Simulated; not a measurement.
# Single-point calculation of I

- system: I (I4/mmm, 1 atom in the cell)
- method: DFT, revPBE, dispersion d4, plane waves, PAW, no spin polarisation

The structure derives from a Materials Project entry.

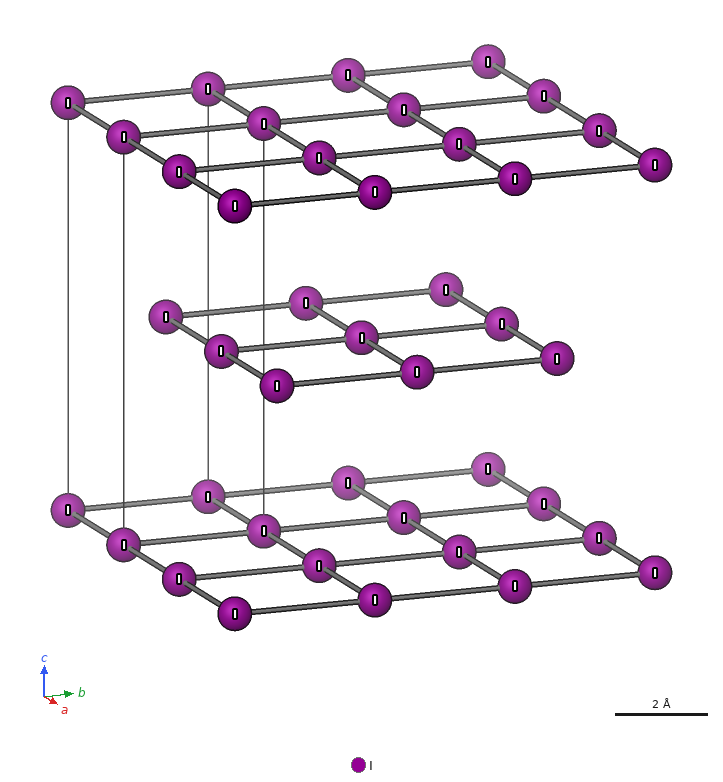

Fig. 1: The structure (ball-and-stick view of the cell 2 times as large as that of the calculation, set on its symmetry axes, repeated 3 × 3 × 1, seen slightly off an axis).

Input file:
```yaml
crystal:
  lattice:
    - [-1.648187664, 1.648187664, 4.601727832]
    - [1.648187664, -1.648187664, 4.601727832]
    - [1.648187664, 1.648187664, -4.601727832]
  atoms:
    - { symbol: I, position: [0.0, 0.0, 0.0] }
kpoints:
  mp_grid: { grid: [18, 18, 18] }
hamiltonian:
  xc: revpbe
  dispersion: d4
scf:
  occupations: { method: gaussian, width: 0.1 }
output:
  forces: true
  eigenvalues: true
  stress: true
```

Machine: 1 thread of an x86-64 CPU, shared host.

Run as:
```bash
dft run input.yaml --threads 1 --pin off --max-ram 1331MiB --backend cpu --events-out ev --progress --plain --runs-dir out
```

Log:
```
basis.fft_grid_basis auto: the FFT boxes are laid along the combinations [[1, 0, 1], [0, 1, 1], [0, 0, 1]] of the cell's own vectors, 3.296, 3.296 and 5.158 Å long. The dense box has 24×24×36 points. Along the cell's own vectors, as sized, it would have 36×36×36, 2.25 times as many. Of the 16 symmetry operations that the crystal satisfies within crystal.symmetry.tolerance (time reversal apart; of a slab, those that keep its plane) the dense box along the cell's own vectors carries 16, and the one as laid loses 12 of those. basis.fft_grid_basis: typed keeps the cell's own vectors: state it where this run's energies or levels are differenced outside the engine with another run's, or held beside a run that keeps those vectors.
Engine: dft, x86_64-unknown-linux-gnu
Pseudopotentials: kind: paw
Pseudopotential: I, paw, valence charge 17, recommended cutoff 420 eV (normal), I.paw
Functional definition: revPBE
  parameter kappa = 1.245
  parameter beta = 0.06672455060314922
  exchange = pbe_x(kappa = kappa, mu = beta*pi^2/3)
  correlation = pbe_c(beta = beta)
Crystal: 1 atoms, lattice volume = 50.003 Å³
Basis set: ecut = 420 eV, 987 PW (Γ), FFT grids on a1+a3, a2+a3, a3, exchange–correlation on 48×48×72 points (8 copies of the dense FFT grid, shifted against one another)
Bands: 13, of which v1, the nominal top of the filled ones, is band 9 counted from 1 (8 counted from 0)
Symmetry: 16 space group operations
Space group: I4/mmm (ITA 139), of the structure as read, at distance tolerance 3.7e-5 Å
k-points: 480 of 5832
Non-local potential: I, projectors of the file, l = 0: 2, l = 1: 2, l = 2: 2, l = 3: 2
PAW form: soft (Blöchl's): semilocal exchange-correlation on the pseudo side does not see the compensation charge
PAW frozen core: I, regenerated for the run's functional, and the local potential with it (the file was generated under x = pbe(κ = 0.804, μ = 0.2195149727645171), c = pbe(β = 0.06672455060314922))
PAW one-centre angular grid: I, 590 points (default); XC on 64 Gauss nodes
Initial density: superposition of atomic densities (neutral atoms: chi_scale 0, normalization atom), corrected by the library's trained network
Initial wavefunctions: pseudopotential atomic-orbital guess
Functional: x = revpbe(κ = 1.245, μ = 0.2195149727645171), c = pbe(β = 0.06672455060314922)
SCF iter   1: F=—  HF=-7519.737545 eV  |F-HF|=—  |Δ(HF+E_count)|=         —  Δρ=1.22e-3  dr2=6.42e-4  ethr=1.77e-3  ⟨swp⟩=6.1  Hψ=41947  notcnv=0
preconditioner: auto → LDOS  [metal: Δε(μ)=0.056 eV  Ē_g=12.791 eV  σ=0.100 eV  W_gap=0.31  n_scr=10 (ndim 8)  ℏωp=13.9 eV  f_vac=0.255  D(μ)=0.76/eV (n_scr^D=2)  β→1.0]
SCF iter   2: F=—  HF=-7519.737802 eV  |F-HF|=—  |Δ(HF+E_count)|=   2.58e-4  Δρ=6.61e-4  dr2=2.42e-4  ethr=3.78e-6  ⟨swp⟩=2.0  Hψ=14816  notcnv=0  defer=11
SCF iter   3: F=—  HF=-7519.737679 eV  |F-HF|=—  |Δ(HF+E_count)|=   1.23e-4  Δρ=1.56e-4  dr2=1.03e-5  ethr=1.42e-6  ⟨swp⟩=2.1  Hψ=9985  notcnv=0  defer=11
SCF iter   4: F=—  HF=-7519.737683 eV  |F-HF|=—  |Δ(HF+E_count)|=   4.50e-6  Δρ=4.68e-5  dr2=8.16e-7  ethr=6.06e-8  ⟨swp⟩=2.0  Hψ=7704  notcnv=0  defer=11
iter 5 did not close the SCF: its close was put off for the readings that it lacked (scf_convergence_deferred on its scf_iter line)
SCF iter   5: F=-7519.737683 eV  HF=-7519.737683 eV  |F-HF|=5.22e-9  |Δ(HF+E_count)|=   7.85e-8  Δρ=1.36e-5  dr2=7.63e-8  ethr=4.80e-9  ⟨swp⟩=2.0  Hψ=10074  notcnv=0  defer=11
SCF iter   6: F=-7519.737683 eV  HF=-7519.737683 eV  |F-HF|=2.48e-10  |Δ(HF+E_count)|=   2.80e-8  Δρ=1.84e-6  dr2=1.57e-9  ethr=4.49e-10  ⟨swp⟩=5.2  Hψ=33731  notcnv=0
SCF 1 converged in 6 iterations: F = -7519.737683 eV  dr2 = 1.57e-9
  greatest PAW one-centre occupation: 0.999 electrons in one spin orbital (limit 2), on the I atom at site 0 (counted from 0), in its partial waves of l = 2
SCF converged after 6 iterations
Free energy (F): -7519.737683 eV
Harris-Foulkes:  -7519.737683 eV  (|F-HF|=2.48e-10)
Internal energy: -7519.733865 eV  (E = F + TS)
E sigma→0 (E₀):  -7519.735774 eV
Entropy (-TS):   -0.003819 eV (-3.819 meV/atom)
Fermi energy:    3.587582 eV
--- Per-component energies (eV) ---
  E_band       = -423.060762
  E_kinetic    = 187.615470
  E_local      = -2273.913302  (includes V_loc(G=0)·N_el)
  E_nonlocal   = -92.969012
  E_hartree    = 1148.122523
  E_xc         = -127.671850
  E_vxc        = -127.647417  (∫ρ·V_xc dr)
  E_paw        = -4820.507105  (= ΣΔE_a)
  E_vpaw       = -412.392393  (= ΣTr[D̂ρ^β])
  E_aug_tail   = -0.000018  (compensation charges beyond the density's cutoff)
  E_ewald      = -1539.931311
  E_disp       = -0.435507  (pairwise vdW)
  E_core_change = -0.043752  (= ΣΔE_core)
  E_smearing   = -0.003819  (= −TS)
  E_closure    = 0.000000  (closes the sum)
  Σ components = -7519.737683   (vs F -7519.737683, Δ=0.00e0)
--- Forces (eV/Å), atoms counted from 1 ---
  atom   1  I     -0.00000000    -0.00000000     0.00000000
  max |Σ_I F_I| component: 7.97e-29 eV/Å
--- Stress (GPa, compression-positive) ---
       -2.133421      -0.000000       0.000000
       -0.000000      -2.133421      -0.000000
        0.000000       0.000000      -1.248231
  P = ⅓ Tr σ = -1.8384 GPa (-18.384 kbar)
--- Band table (eV; the first three rows and the last of 480) ---
  k-point 0: bands = ["-41.4765", "-41.4622", "-41.2505", "-41.2505", "-41.1865", "-9.6724", "1.4124", "4.4236", "4.4236", "8.2168", "11.1620", "11.6115", "16.3031"]
  k-point 1: bands = ["-41.4756", "-41.4624", "-41.2507", "-41.2507", "-41.1862", "-9.6176", "1.4616", "4.1656", "4.1691", "8.3232", "11.5564", "11.9798", "15.1313"]
  k-point 2: bands = ["-41.4730", "-41.4632", "-41.2511", "-41.2510", "-41.1852", "-9.4561", "1.6048", "3.5400", "3.5482", "8.6067", "12.5948", "12.9367", "14.0123"]
  k-point 479: bands = ["-41.4765", "-41.4622", "-41.2505", "-41.2505", "-41.1865", "-9.6136", "0.5488", "4.3717", "4.3717", "10.9803", "11.2624", "12.3300", "14.8211"]
```

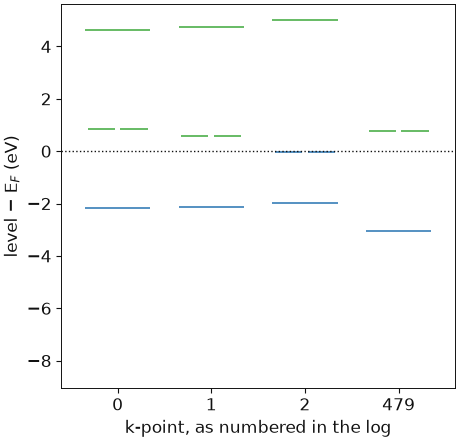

Fig. 2: Kohn–Sham levels near the Fermi level (dotted) at the few k-points that the log prints; levels within 0.02 eV of each other stand side by side. The system is metallic on the full mesh.

Key numbers:

- outcome: converged
- space group (tolerance 0.01 Å): I4/mmm (139)
- electrons treated: 17
- free energy: −7519.7377 eV
- Fermi energy: 3.588 eV
- gap on the k-point mesh: none (metallic)
- pressure: −1.84 GPa
- largest force (length of the vector): under 0.001 eV/Å
- wall time: 29 s
- peak memory: 0.55 GiB

Remarks:

Settings chosen away from the usual ones: hamiltonian.xc set to revpbe (from pbesol); hamiltonian.dispersion set to d4; basis.ecutwfc removed. The cell holds an odd number of electrons but the run has no spin polarisation, so it comes out as a metal.
